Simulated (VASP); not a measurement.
# Bands of HgS along high-symmetry lines, by element

Metacinnabar (HgS) (space group F4̄3m, No. 216), a = 5.852 Å. Computed with LDA and spin–orbit coupling in VASP (a plane-wave cutoff of 350 eV and 6 × 6 × 6 k-points). The size of the dots shows how much of each state lies on each element, as shares of the weight projected on atoms.

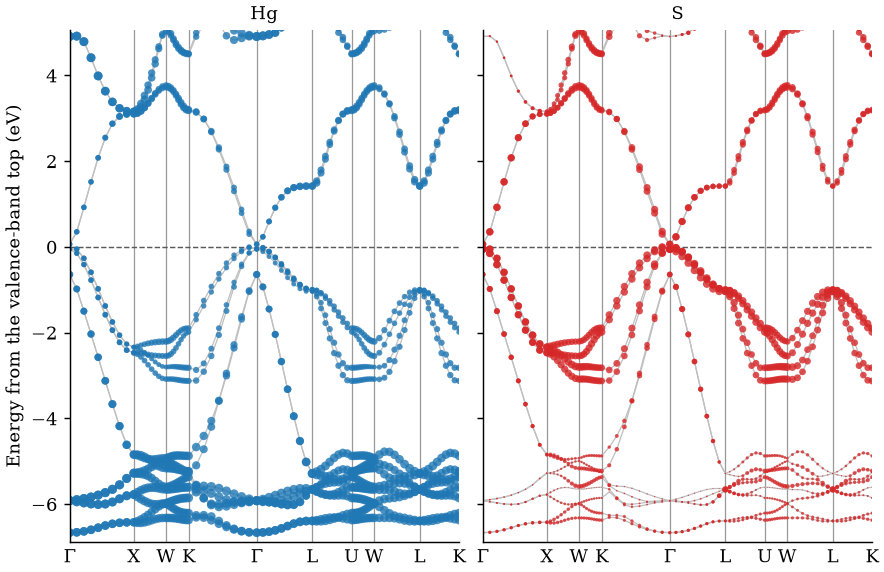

At the valence-band top, between Γ and K (about 11 % of the way from Γ), 66 % of the weight lies on S and 34 % on Hg. At the conduction-band bottom, at Γ, 63 % of the weight lies on S and 37 % on Hg. Along this path the valence-band top lies between Γ and K (about 11 % of the way from Γ) and the conduction-band bottom at Γ. That makes an indirect gap of 0.06 eV. Vertical transitions start at 0.11 eV, at Γ.

Measured cost: 51 s on 4 MPI ranks of AMD EPYC 7R43 (Zen 3), shared host (VASP, SCF and bands, LDA, spin-orbit, HgS, 2 atoms, k-mesh 6×6×6, cutoff 350 eV).
